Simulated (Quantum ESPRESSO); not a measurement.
# Lattice vibrations of Sc along high-symmetry lines

Sc (space group Fm3̄m, No. 225), with a = 4.472 Å. Frequencies computed with LDA in Quantum ESPRESSO by linear response on a 4 × 4 × 4 mesh of wavevectors, at the computed lattice constants. The density of states is smoothed a little.

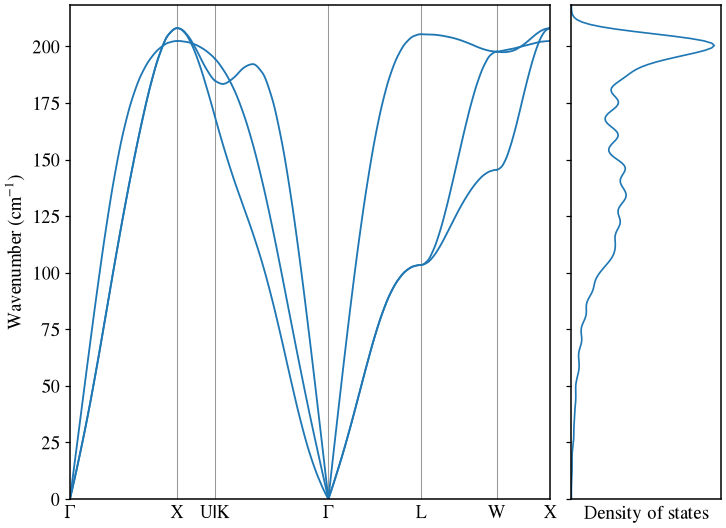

There is one atom in the primitive cell, so all three branches are acoustic. The top of the dispersion is 208 cm⁻¹, reached at X. The density of states peaks near 200 cm⁻¹; half of all modes lie below 158 cm⁻¹. Along Γ–L, for example, the two lowest branches coincide: they are the transverse acoustic pair, which reaches 103 cm⁻¹ at L. The slopes of the acoustic branches next to Γ give speeds of sound towards X of 2.8 km/s for the two transverse waves and 4.9 km/s for the longitudinal one.

This is not the usual form of Sc, which has the space group P6₃/mmc.

Wall times in the study that this comes from, which may hold more runs than are used here (LDA, Sc, 1 atom, k-mesh 12×12×12, cutoff 78 Ry, q-mesh 4×4×4), on shared hosts:

| program | run | hardware | wall time |
| --- | --- | --- | --- |
| Quantum ESPRESSO's ph.x | phonons by linear response | 4 MPI ranks of Arm Neoverse V2 | 30 min |
| Quantum ESPRESSO's matdyn.x | phonon dispersion | 1 thread of Arm Neoverse V2 | 0.47 s |

Each time is that of one step. Some steps read the files of earlier runs, which need not all be listed here.

[This study's Quantum ESPRESSO runs used version 7.5.]
